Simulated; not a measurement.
# Single-point calculation, with input and output: MoN2

- system: MoN2 (P4/mbm, 6 atoms in the cell)
- method: DFT PBEsol, scalar-relativistic, plane waves, PAW, spin-polarised

The structure derives from a Materials Project entry. Figures and captions count atoms from 1; the log counts them from 0 in places.

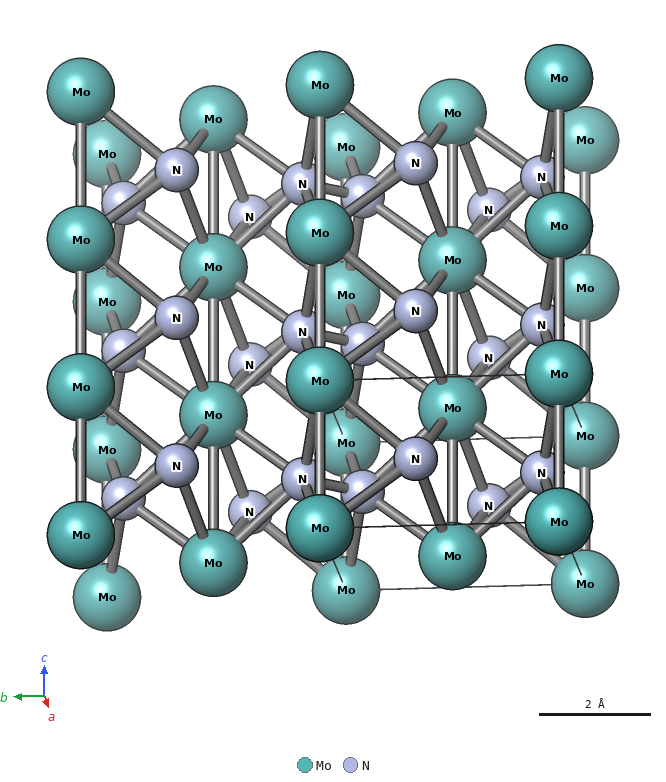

Fig. 1: The structure as given in the input (ball-and-stick view of the cell of the calculation, repeated 1 × 2 × 3, seen at an oblique angle). An atom can appear more than once, as a periodic image. Near neighbours in the periodic cell (some may lie outside the picture): Mo has 2 Mo at 2.77 Å and 8 N at 2.24 Å; N has 4 Mo at 2.24 Å and 1 N at 1.37 Å.

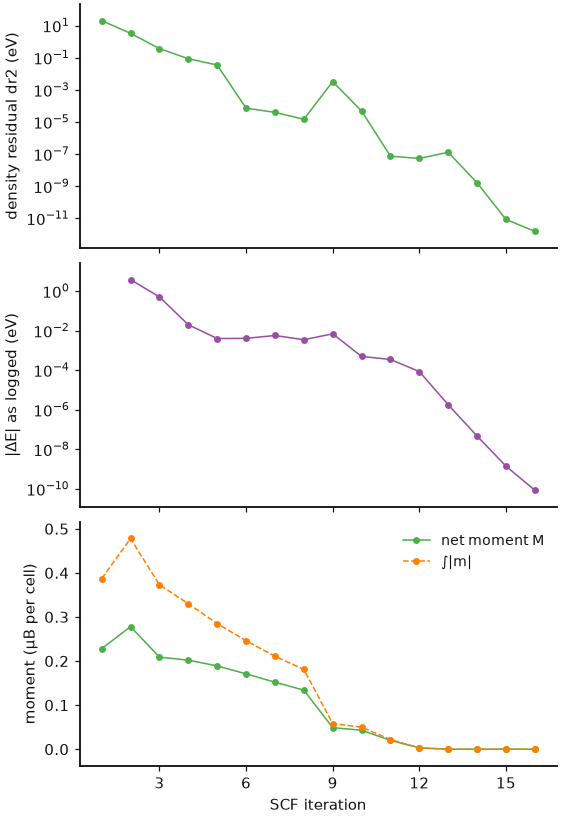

Fig. 2: Convergence of the self-consistent field: density residual dr2, size of the energy change and magnetic moment against the SCF iteration. The residual falls unevenly and jumps up by a factor of two or more 2 times on the way down. The net moment goes from 0.2 to 0.0 μB per cell, and ∫|m| falls to zero.

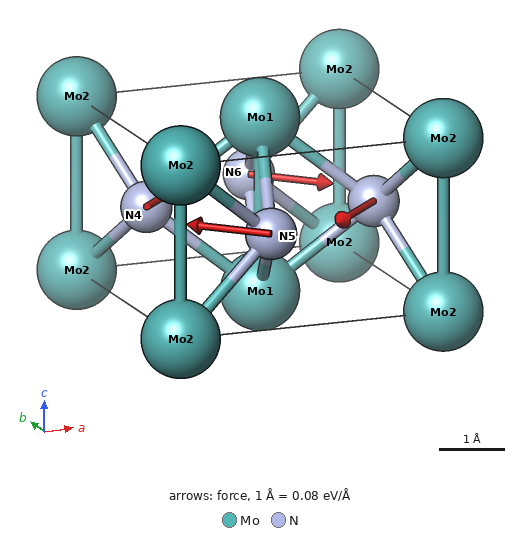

Fig. 3: Forces on the atoms as red arrows (ball-and-stick view of the cell of the calculation, seen slightly off an axis; atoms are numbered from 1 in the order of the input). The largest act on all 4 N atoms (0.12 eV/Å). The geometry is not a stationary point of this energy.

The input that produced these results follows, with the program's output.

**Input file**
```yaml
crystal:
  lattice:
    - [4.348053, 0.0, 0.0]
    - [0.0, 4.348053, 0.0]
    - [0.0, 0.0, 2.76746]
  atoms:
    - { symbol: Mo, position: [0.5, 0.5, 0.0], spin: 1.0 }
    - { symbol: Mo, position: [0.0, 0.0, 0.0], spin: 1.0 }
    - { symbol: "N", position: [0.888353, 0.388353, 0.5] }
    - { symbol: "N", position: [0.111647, 0.611647, 0.5] }
    - { symbol: "N", position: [0.388353, 0.111647, 0.5] }
    - { symbol: "N", position: [0.611647, 0.888353, 0.5] }
basis:
  ecutwfc: 420
kpoints:
  mp_grid: { grid: [4, 4, 6] }
hamiltonian:
  xc: pbesol
scf:
  occupations: { method: gaussian, width: 0.1 }
  lower_state_search: "off"
output:
  forces: true
  stress: true
  eigenvalues: true
  populations: true
magnetization:
  spin_polarized: true
```

Launch command:
```bash
dft run input.yaml --threads 2 --pin off --max-ram 5120MiB --backend cpu --events-out ev --progress --plain --runs-dir out
```

**Log**
```
Engine: dft, aarch64-unknown-linux-gnu
Pseudopotentials: kind: paw
Pseudopotential: Mo, paw, valence charge 14, recommended cutoff 420 eV (normal), Mo.paw
Pseudopotential: N, paw, valence charge 5, recommended cutoff 420 eV (normal), N.paw
Functional definition: PBEsol
  exchange = pbesol_x
  correlation = pbesol_c
Crystal: 6 atoms, lattice volume = 52.320 Å³
Basis set: ecut = 420 eV, 1049 PW (Γ), exchange–correlation on 60×60×40 points (8 copies of the dense FFT grid, shifted against one another)
Bands: 31, of which v1, the nominal top of the filled ones, is band 24 counted from 1 (23 counted from 0)
Symmetry: 16 space group operations
Space group: P4/mbm (ITA 127), of the structure as read, at distance tolerance 3.7e-5 Å
Magnetic group: BNS 127.387 (UNI 1047), of the structure as read, at distance tolerance 3.7e-5 Å
k-points: 24 of 96
Non-local potential: Mo, projectors of the file, l = 0: 3, l = 1: 2, l = 2: 2, l = 3: 1
Non-local potential: N, projectors of the file, l = 0: 2, l = 1: 2, l = 2: 1
PAW form: soft (Blöchl's): semilocal exchange-correlation on the pseudo side does not see the compensation charge
PAW frozen core: Mo, regenerated for the run's functional, and the local potential with it (the file was generated under x = pbe(κ = 0.804, μ = 0.2195149727645171), c = pbe(β = 0.06672455060314922))
PAW frozen core: N, regenerated for the run's functional, and the local potential with it (the file was generated under x = pbe(κ = 0.804, μ = 0.2195149727645171), c = pbe(β = 0.06672455060314922))
PAW one-centre angular grid: Mo, 590 points (default); XC on 64 Gauss nodes
PAW one-centre angular grid: N, 110 points (default); XC on 64 Gauss nodes
Initial density: superposition of atomic densities (chi_scale 0.1, normalization cell, long waves kept (reshape's long-wave potential 0.00 eV rms))
Starting moments: Σ|m| = 2 μB on 2 of 6 sites
Initial wavefunctions: pseudopotential atomic-orbital guess
Functional: x = pbesol(κ = 0.804, μ = 0.12345679012345678), c = pbesol(β = 0.046)
SCF iter   1: F=—  HF=-11313.850975 eV  |F-HF|=—  |Δ(HF+E_count)|=         —  Δρ=1.14e-1 (↑1.14e-1 ↓7.54e-2)  dr2=2.02e1  dr2_m=7.21e-1  M=0.228 μB ∫|m|=0.387 μB  β_m=0.30  ethr=3.10e-3  ⟨swp⟩=5.3  Hψ=6092  notcnv=0
preconditioner: auto → none  [insulator: Δε(μ)=0.105 eV  Ē_g=11.719 eV  σ=0.100 eV  W_gap=0.50  n_scr=10 (ndim 8)  ℏωp=29.0 eV  f_vac=0.000  D(μ)=1.23/eV (n_scr^D=8)  ε∞_Penn≈7.1]
SCF iter   2: F=—  HF=-11310.093873 eV  |F-HF|=—  |Δ(HF+E_count)|=    3.76e0  Δρ=5.44e-2 (↑4.07e-2 ↓5.44e-2)  dr2=3.28e0  dr2_m=3.11e-1  M=0.278 μB ∫|m|=0.478 μB  β_m=0.30  ethr=3.10e-3  ⟨swp⟩=3.0  Hψ=3531  notcnv=0  defer=82
SCF iter   3: F=—  HF=-11309.593967 eV  |F-HF|=—  |Δ(HF+E_count)|=   5.00e-1  Δρ=3.06e-2 (↑3.06e-2 ↓2.54e-2)  dr2=3.69e-1  dr2_m=1.84e-1  M=0.209 μB ∫|m|=0.373 μB  β_m=0.30  ethr=3.10e-3  ⟨swp⟩=2.5  Hψ=2624  notcnv=0  defer=77
SCF iter   4: F=—  HF=-11309.574387 eV  |F-HF|=—  |Δ(HF+E_count)|=   1.96e-2  Δρ=1.88e-2 (↑1.13e-2 ↓1.88e-2)  dr2=8.59e-2  dr2_m=9.53e-2  M=0.202 μB ∫|m|=0.330 μB  β_m=0.30  ethr=7.68e-4  ⟨swp⟩=2.0  Hψ=2438  notcnv=0  defer=77
SCF iter   5: F=—  HF=-11309.578319 eV  |F-HF|=—  |Δ(HF+E_count)|=   3.93e-3  Δρ=1.29e-2 (↑1.29e-2 ↓9.37e-3)  dr2=3.49e-2  dr2_m=5.31e-2  M=0.189 μB ∫|m|=0.285 μB  β_m=0.30  ethr=1.79e-4  ⟨swp⟩=2.6  Hψ=2771  notcnv=0  defer=78
SCF iter   6: F=—  HF=-11309.582322 eV  |F-HF|=—  |Δ(HF+E_count)|=   4.00e-3  Δρ=8.04e-3 (↑8.04e-3 ↓7.79e-3)  dr2=7.20e-5  dr2_m=3.00e-2  M=0.171 μB ∫|m|=0.246 μB  β_m=0.30  ethr=7.26e-5  ⟨swp⟩=1.6  Hψ=1854  notcnv=0  defer=76
SCF iter   7: F=—  HF=-11309.587926 eV  |F-HF|=—  |Δ(HF+E_count)|=   5.60e-3  Δρ=6.16e-3 (↑6.16e-3 ↓5.98e-3)  dr2=3.94e-5  dr2_m=1.77e-2  M=0.152 μB ∫|m|=0.211 μB  β_m=0.30  ethr=1.50e-7  ⟨swp⟩=2.2  Hψ=2574  notcnv=0  defer=76
Mixer restart at iter 7: flushing history
spin-set hold released at iteration 7 (site moments contracting): the magnetisation degrees of freedom join the quasi-Newton model from the next iteration; the mixer history was flushed
SCF iter   8: F=—  HF=-11309.591343 eV  |F-HF|=—  |Δ(HF+E_count)|=   3.42e-3  Δρ=4.73e-3 (↑4.70e-3 ↓4.73e-3)  dr2=1.46e-5  dr2_m=1.07e-2  M=0.134 μB ∫|m|=0.181 μB  β_m=0.64  ethr=8.21e-8  ⟨swp⟩=2.2  Hψ=2381  notcnv=0  defer=76
SCF iter   9: F=—  HF=-11309.598153 eV  |F-HF|=—  |Δ(HF+E_count)|=   6.81e-3  Δρ=1.70e-3 (↑1.70e-3 ↓8.21e-4)  dr2=3.24e-3  dr2_m=3.28e-4  M=0.049 μB ∫|m|=0.058 μB  β_m=0.49  ethr=3.04e-8  ⟨swp⟩=3.5  Hψ=3336  notcnv=0  defer=76
SCF iter  10: F=—  HF=-11309.597664 eV  |F-HF|=—  |Δ(HF+E_count)|=   4.89e-4  Δρ=7.91e-4 (↑6.51e-4 ↓7.91e-4)  dr2=4.77e-5  dr2_m=2.44e-4  M=0.043 μB ∫|m|=0.050 μB  β_m=0.75  ethr=3.04e-8  ⟨swp⟩=3.0  Hψ=3241  notcnv=0  defer=76
SCF iter  11: F=—  HF=-11309.598007 eV  |F-HF|=—  |Δ(HF+E_count)|=   3.43e-4  Δρ=3.08e-4 (↑3.03e-4 ↓3.08e-4)  dr2=7.41e-8  dr2_m=4.46e-5  M=0.020 μB ∫|m|=0.022 μB  β_m=0.87  ethr=3.04e-8  ⟨swp⟩=2.6  Hψ=2729  notcnv=0  defer=76
SCF iter  12: F=—  HF=-11309.598091 eV  |F-HF|=—  |Δ(HF+E_count)|=   8.41e-5  Δρ=5.10e-5 (↑5.10e-5 ↓5.02e-5)  dr2=5.32e-8  dr2_m=1.21e-6  M=0.003 μB ∫|m|=0.003 μB  β_m=0.94  ethr=1.54e-10  ⟨swp⟩=4.0  Hψ=4162  notcnv=0  defer=76
SCF iter  13: F=—  HF=-11309.598093 eV  |F-HF|=—  |Δ(HF+E_count)|=   1.76e-6  Δρ=1.06e-5 (↑1.06e-5 ↓8.76e-6)  dr2=1.29e-7  dr2_m=1.55e-8  M=0.000 μB ∫|m|=0.000 μB  β_m=0.83  ethr=1.11e-10  ⟨swp⟩=10.4  Hψ=7021  notcnv=0
iter 14 did not close the SCF: its close was put off for a magnetic moment that had not settled (scf_convergence_deferred on its scf_iter line)
SCF iter  14: F=-11309.598093 eV  HF=-11309.598093 eV  |F-HF|=2.91e-10  |Δ(HF+E_count)|=   4.59e-8  Δρ=2.27e-6 (↑2.05e-6 ↓2.27e-6)  dr2=1.60e-9  dr2_m=1.88e-9  M=-0.000 μB ∫|m|=0.000 μB  β_m=0.87  ethr=1.11e-10  ⟨swp⟩=2.0  Hψ=5070  notcnv=0
iter 15 did not close the SCF: its close was put off for a magnetic moment that had not settled (scf_convergence_deferred on its scf_iter line)
SCF iter  15: F=-11309.598093 eV  HF=-11309.598093 eV  |F-HF|=6.18e-11  |Δ(HF+E_count)|=   1.39e-9  Δρ=4.18e-7 (↑3.67e-7 ↓4.18e-7)  dr2=8.49e-12  dr2_m=7.08e-11  M=0.000 μB ∫|m|=0.000 μB  β_m=0.94  ethr=3.33e-12  ⟨swp⟩=1.0  Hψ=4003  notcnv=0
SCF iter  16: F=-11309.598093 eV  HF=-11309.598093 eV  |F-HF|=3.64e-12  |Δ(HF+E_count)|=  8.37e-11  Δρ=5.68e-8 (↑5.68e-8 ↓5.68e-8)  dr2=1.54e-12  dr2_m=1.06e-12  M=0.000 μB ∫|m|=0.000 μB  ethr=1.00e-12  ⟨swp⟩=1.0  Hψ=3784  notcnv=0
WARN: the starting moments were not kept: the SCF closed with an absolute magnetisation of 1.1e-6 μB, where they sum to 2 μB in size (2 sites). That is at most 0.1 of that sum. Measured as dr2_m measures the in/out step, that magnetisation stands 2.0e-13 eV from none, at or under the dr2_threshold of 1.0e-7 eV: it is no larger than a step whose dr2_m would equal this threshold. The system may hold no moment; this SCF shows only that its start led to no more than that. To try another start: raise the starting moments (crystal.atoms[].spin, magnetization.per_species, magnetization.initial_magnetization, or on a non-collinear deck that types none of these the spinor_matrix: blocks that start its atoms; where the total moment is fixed, keep their sum and leave initial_magnetization as it is; typed ones take the place of any that the run laid by itself, positive ones on a crystal's lanthanoids without a Hubbard term where scf.initial_density.shell_occupations: [] is typed) or, if the notice of its spin-set hold's release reads "site moments contracting" or "site moments show no strong build", lengthen the hold (scf.mixing.spin_hold: { on: { confirm: 4 } }). Each may lead to a state that holds a moment. A second SCF, from the converged charge density, with the starting moments and any scf.initial_density.shell_occupations laid on it anew, would have followed, and was not run: the deck does not ask for one (magnetization.retry_lost_moments is false, the default). To let it run, set magnetization.retry_lost_moments: true and run the deck again, where that key's refused combinations let it; where memory then withholds it, that run's warning says so.
SCF 1 converged in 16 iterations: F = -11309.598093 eV  dr2 = 1.54e-12
  greatest PAW one-centre occupation: 0.999 electrons in one spin orbital (limit 2), on the Mo atom at site 1 (counted from 0), in its partial waves of l = 0
SCF converged after 16 iterations
Magnetization: 0.0000 μB (24.0000 up, 24.0000 down)
Absolute magnetization: 0.0000 μB (∫|ρ↑−ρ↓|, with the PAW one-centre terms)
Spin contamination: 0.0000 ħ² per cell (⟨S²⟩ above its minimum at these occupations)
Per-site moments (μB) at R_I (Å): [(3.145384499834862e-7, 0.922531885542528), (3.1453844996658873e-7, 0.922531885542528), (3.557062936611777e-8, 0.5663838137615279), (3.5570629366889474e-8, 0.5663838137615279), (3.557062932840001e-8, 0.5663838137615279), (3.5570629358302685e-8, 0.5663838137615279)]
Free energy (F): -11309.598093 eV
Harris-Foulkes:  -11309.598093 eV  (|F-HF|=3.64e-12)
Internal energy: -11309.585145 eV  (E = F + TS)
E sigma→0 (E₀):  -11309.591619 eV
Entropy (-TS):   -0.012948 eV (-2.158 meV/atom)
Fermi energy:    18.844398 eV
--- Per-component energies (eV) ---
  E_band       = -29.204532
  E_kinetic    = 1402.972595
  E_local      = -2032.068569  (includes V_loc(G=0)·N_el)
  E_nonlocal   = 469.942978
  E_hartree    = 627.056441
  E_xc         = -602.349308
  E_vxc        = -760.433150  (∫ρ·V_xc dr)
  E_paw        = -6775.150097  (= ΣΔE_a)
  E_vpaw       = -363.731641  (= ΣTr[D̂ρ^β])
  E_aug_tail   = 0.000366  (compensation charges beyond the density's cutoff)
  E_ewald      = -4400.520544
  E_core_change = 0.530994  (= ΣΔE_core)
  E_smearing   = -0.012948  (= −TS)
  E_closure    = -0.000000  (closes the sum)
  Σ components = -11309.598093   (vs F -11309.598093, Δ=0.00e0)
--- Forces (eV/Å), atoms counted from 1 ---
  atom   1  Mo     0.00000000    -0.00000000     0.00000000
  atom   2  Mo    -0.00000000     0.00000000     0.00000000
  atom   3  N     -0.08141222    -0.08141222     0.00000000
  atom   4  N      0.08141222     0.08141222     0.00000000
  atom   5  N     -0.08141222     0.08141222     0.00000000
  atom   6  N      0.08141222    -0.08141222     0.00000000
  max |Σ_I F_I| component: 1.39e-17 eV/Å
--- Stress (GPa, compression-positive) ---
      -12.525301       0.000000       0.000000
        0.000000     -12.525301       0.000000
        0.000000       0.000000     -17.830163
  P = ⅓ Tr σ = -14.2936 GPa (-142.936 kbar)
--- Band table (eV; the first three rows and the last of 48) ---
  k-point 0 ↑: bands = ["-43.2657", "-43.2062", "-17.4625", "-17.4625", "-17.1273", "-17.1273", "-17.1163", "-17.0495", "-2.6367", "-1.3030", "6.5912", "6.5912", "10.2250", "10.4363", "11.8228", "12.6561", "12.6561", "13.9159", "14.7463", "14.8049", "15.6969", "15.6969", "16.4451", "16.8912", "19.2577", "19.2577", "19.7083", "20.4248", "20.8138", "24.2680", "24.4845"]
  k-point 1 ↑: bands = ["-43.2395", "-43.1811", "-17.4234", "-17.4234", "-17.3712", "-17.2788", "-17.0988", "-17.0988", "-2.3411", "-1.1084", "6.2949", "6.2949", "10.4684", "10.7536", "12.0447", "12.1038", "12.1038", "12.7698", "13.1660", "15.8823", "15.8823", "16.6067", "16.8233", "17.4112", "19.8695", "19.8695", "20.0253", "20.5026", "21.1493", "23.4975", "23.6461"]
  k-point 2 ↑: bands = ["-43.1867", "-43.1304", "-17.8558", "-17.7192", "-17.3442", "-17.3442", "-17.0412", "-17.0412", "-1.7084", "-0.6726", "5.7227", "5.7227", "9.5731", "10.2713", "11.1926", "11.1926", "11.9143", "12.1665", "14.8426", "16.3543", "16.3543", "16.5515", "17.9182", "19.1810", "20.6542", "20.8837", "21.0156", "21.0156", "21.6967", "22.0480", "22.2734"]
  k-point 23 ↓: bands = ["-43.1321", "-43.1321", "-18.0008", "-18.0008", "-17.3523", "-17.3523", "-16.9807", "-16.9807", "-1.3462", "-1.3462", "6.8831", "6.8831", "10.7752", "10.7752", "11.0964", "11.0964", "13.0468", "13.0468", "13.3872", "13.3872", "13.5770", "13.5770", "17.3584", "17.3584", "21.0909", "21.0909", "21.9880", "21.9880", "22.7705", "22.7705", "25.2129"]
--- Löwdin populations: 6 sites ---
  site symbol       q [e]    m [muB]
     0     Mo     13.1889     0.0000
     1     Mo     13.1889     0.0000
     2      N      5.3527     0.0000
     3      N      5.3527     0.0000
     4      N      5.3527     0.0000
     5      N      5.3527     0.0000
  spilling = 0.004405 (of n_electrons = 48.000000)
```

**File populations.tsv**
```
# site	symbol	l	j	q_up	q_dn
# orbitals = lowdin
# n_electrons = 48.000000
# spilling = 0.004405
0	Mo	0_4S	-	0.977690	0.977690
0	Mo	0_5S	-	0.220363	0.220363
0	Mo	1_4P	-	2.993261	2.993261
0	Mo	2_4D	-	2.403135	2.403135
1	Mo	0_4S	-	0.977690	0.977690
1	Mo	0_5S	-	0.220363	0.220363
1	Mo	1_4P	-	2.993261	2.993261
1	Mo	2_4D	-	2.403135	2.403135
2	N	0_2S	-	0.727670	0.727670
2	N	1_2P	-	1.948673	1.948673
3	N	0_2S	-	0.727670	0.727670
3	N	1_2P	-	1.948673	1.948673
4	N	0_2S	-	0.727670	0.727670
4	N	1_2P	-	1.948673	1.948673
5	N	0_2S	-	0.727670	0.727670
5	N	1_2P	-	1.948673	1.948673
```

**Summary**

| quantity | value |
| --- | --- |
| outcome | converged |
| space group (tolerance 0.01 Å) | P4/mbm (127) |
| electrons treated | 48 |
| free energy | −11309.5981 eV |
| Fermi energy | 18.844 eV |
| gap on the k-point mesh | none (metallic) |
| net moment of the cell | 0.00 μB |
| integrated absolute moment | 0.00 μB |
| pressure | −14.29 GPa |
| largest force (length of the vector) | 0.115 eV/Å |
| hardware | 2 threads of Arm Neoverse V1, 24 GiB of memory available, shared host |
| wall time | 5.5 s (CPU time 10 s) |
| peak memory | 0.35 GiB |

**Remarks**

Warnings of the run: some starting moments were not kept. The cell is under a tension of 14.3 GPa at this level, so it is not at its equilibrium volume.
